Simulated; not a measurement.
**SbSI (Pna2_1): a many-body input that goes wrong, and its mend**

Aim: the G0W0 gap of SbSI (Pna2_1). The first input has a fault.

Main program and level: unnamed code; G0W0 on LDA, plane waves, PAW.

### 1. The starting structure

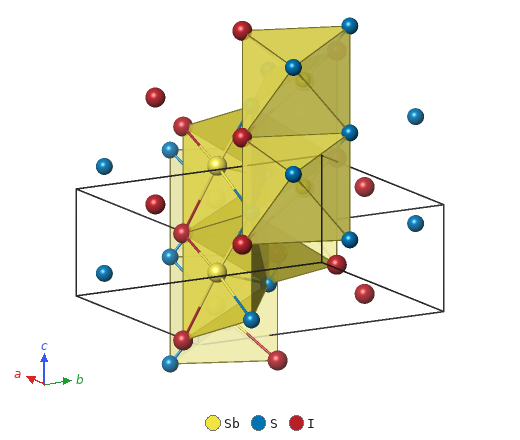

The cell as given, from a free direction (antimony yellow, sulfur blue, iodine red). 1×1×2 cells are drawn. Bonds to atoms that aren't drawn are left out. Some periodic images of atoms are drawn too.

The cell and positions are those that the Materials Project relaxed with its own functionals (PBE, PBE+U or r2SCAN), kept fixed. Spin-orbit coupling is left out unless a step names it. The default PAW set here is soft_2. Its files were made with PBE.

### 2. First try

Contents of input.yaml:

```yaml
crystal:
  lattice:
    - [9.150549, 0.0, 0.0]
    - [0.0, 10.702902, 0.0]
    - [0.0, 0.0, 4.14322]
  atoms:
    - { symbol: Sb, position: [0.604376, 0.377816, 0.281016] }
    - { symbol: Sb, position: [0.395624, 0.622184, 0.781016] }
    - { symbol: Sb, position: [0.895624, 0.877816, 0.781016] }
    - { symbol: Sb, position: [0.104376, 0.122184, 0.281016] }
    - { symbol: S, position: [0.350023, 0.459803, 0.267326] }
    - { symbol: S, position: [0.649977, 0.540197, 0.767326] }
    - { symbol: S, position: [0.149977, 0.959803, 0.767326] }
    - { symbol: S, position: [0.850023, 0.040197, 0.267326] }
    - { symbol: I, position: [0.009848, 0.68223, 0.260958] }
    - { symbol: I, position: [0.990152, 0.31777, 0.760958] }
    - { symbol: I, position: [0.490152, 0.18223, 0.760958] }
    - { symbol: I, position: [0.509848, 0.81777, 0.260958] }
kpoints:
  mp_grid: { grid: [2, 2, 4] }
hamiltonian:
  xc: lda
scf:
  occupations: { method: fixed }
magnetization:
  noncollinear: true
  spin_orbit: true
gw:
  n_empty_bands: 428
  ecut_chi: 60
  qp_bands: [v4, c4]
  qp_kpoints: band_edges
  screening: { model: contour_deformation }
```

Command:

```bash
dft run input.yaml --threads 24 --pin off --max-ram 82944MiB --backend cuda --events-out ev --progress --plain --runs-dir out --devices 1 --max-vram 78GiB
```

Numbers of over 12 decimals in the logs are rounded to 6 here.

Output:

```text
Error: gw: with magnetization.noncollinear: true — the χ₀/Σ pipeline is wired for the unpolarised channel only — spinor oscillator elements and the per-channel sum are not implemented; use an unpolarised deck
```

It took 0.02 s on 24 threads of Arm Neoverse V2, shared host; peak memory 0.018 GiB.

**Diagnosis.**

The program refused the input before any cycle.

The program's message: “Error: gw: with magnetization.noncollinear: true — the χ₀/Σ pipeline is wired for the unpolarised channel only — spinor oscillator elements and the per-channel sum are not implemented; use an unpolari …”

The fault: spin-orbit coupling. The physics allows it, but this program's G0W0 has no spinor form; spin-orbit coupling is taken from a separate density-functional step.

### 3. A better input

G0W0 replaces the xc potential by the self-energy, built once from these orbitals. Only a window of levels is corrected, while the sums run over the empty bands that the input names.

Changes to input.yaml since step 2:

```diff
@@ -24,5 +24,2 @@
   occupations: { method: fixed }
-magnetization:
-  noncollinear: true
-  spin_orbit: true
 gw:
```

Output:

```text
GPUs: using 1 of 1 available (devices: 1).
[...]
Crystal: 12 atoms, lattice volume = 405.776 Å³
Basis set: ecut = 420 eV, 7949 PW (Γ)
Bands: 92, of which v1, the nominal top of the filled ones, is band 76 counted from 1 (75 counted from 0)
Symmetry: 4 space group operations
[...]
k-points: 12 of 16 (time reversal used)
[...]
SCF iter   1: F=—  HF=-58248.107468 eV  |F-HF|=—  |Δ(HF+E_count)|=         —  Δρ=5.38e-3  dr2=1.19e-1  ethr=1.77e-3  ⟨swp⟩=5.2  Hψ=3619  notcnv=0  defer=161
[...]
SCF iter   8: F=-58248.069487 eV  HF=-58248.069487 eV  |F-HF|=7.20e-10  |Δ(HF+E_count)|=  1.24e-10  Δρ=9.26e-7  dr2=6.82e-9  ethr=6.58e-11  ⟨swp⟩=15.5  Hψ=5062  notcnv=0
SCF 1 converged in 8 iterations: F = -58248.069487 eV  dr2 = 6.82e-9
[...]
NSCF: frozen V_eff on 12 k-points
[...]
SCF converged after 8 iterations
[...]
3    80      7.0201    -9.1802    -3.4084   -13.3228  0.7570     7.7668     7.7543  root
     4    73      4.4698   -16.8680     1.8781   -14.9524  0.7309     4.4324     4.4324  root
     4    74      4.4698   -16.8680     1.8781   -14.9524  0.7309     4.4324     4.4324  root
     4    75      4.5268   -16.6955     1.7188   -14.9601  0.7341     4.5103     4.5103  root
     4    76      4.5268   -16.6955     1.7188   -14.9601  0.7341     4.5103     4.5103  root
     4    77      7.1132    -9.4814    -3.3465   -13.5525  0.7564     7.8498     7.8377  root
     4    78      7.1132    -9.4814    -3.3465   -13.5525  0.7564     7.8498     7.8377  root
     4    79      7.3872   -10.0268    -3.3319   -14.1380  0.7527     8.1816     8.1665  root
[...]
11    77      7.3528    -9.3503    -3.3761   -13.4586  0.7556     8.0977     8.0849  root
    11    78      7.3528    -9.3503    -3.3761   -13.4586  0.7556     8.0977     8.0849  root
    11    79      7.4092    -9.3569    -3.3937   -13.4842  0.7549     8.1558     8.1427  root
    11    80      7.4092    -9.3569    -3.3937   -13.4842  0.7549     8.1558     8.1427  root
```

The job ended after 12 s (1 × NVIDIA GB200 (shared by 2 runs) with 24 threads; peak memory 2.9 GiB).

Numbers from this step:

```
bands summed                                 : 504
RPA ε∞ on this mesh (eigenvalues)            : 5.169, 8.100, 12.37
plane waves in the screening matrix          : 443
q-points in the mesh                         : 16
G0W0 gap on the mesh                         : 2.405 eV
k of the valence top                         : 0, 0, 0.25
k of the conduction bottom                   : -0.5, -0.5, 0
starting gap on the mesh                     : 1.633 eV
Z at the valence top                         : 0.7370
Z at the conduction bottom                   : 0.7674
least direct G0W0 gap on the computed points : 2.475 eV
```

The gap on the mesh goes from 1.63 eV to 2.40 eV, a correction of +0.77 eV, though a band edge has moved to another state.

### 4. Outcome

```yaml
first_try: refused after 0.02 s
better_run: G0W0 gap on the mesh 2.40 eV (2×2×4 mesh, 428 empty bands, screening to 60 eV)
```

**Reading.** The second run differs in: start. Bands and cutoff are finite, so the gap is not at the basis limit. The miss can reach some tenths of an eV and take either sign; the mesh is an error of its own. The 2×2×4 mesh is coarse for this cell (its supercell is 17 Å along the shortest edge). The RPA ε∞ on it, from the LDA start, is 5.17, 8.10 and 12.37; such meshes misread the long-range screening, most where the gap is narrow. The many-body steps are scalar-relativistic: spin-orbit coupling is not in them.

[Paths, hosts, dates, memory and timing lines, banners, echoed tables and standing remarks are left out of the program output.]

[Logs are printed without paths, hosts, clocks, repeated set-up lines and the standing remarks that a program may print on its own settings, such as how far it seeks lower states.]

[Runs of the session that timed out or met a known fault of the program may be left out.]

[Cells called generated may have been cut or substituted from an entry of the Crystallography Open Database or the Materials Project.]

[Hosts, paths, dates, database ids (printed as entryN), source tags and the programs' standing remarks are cut or masked in the printed files.]
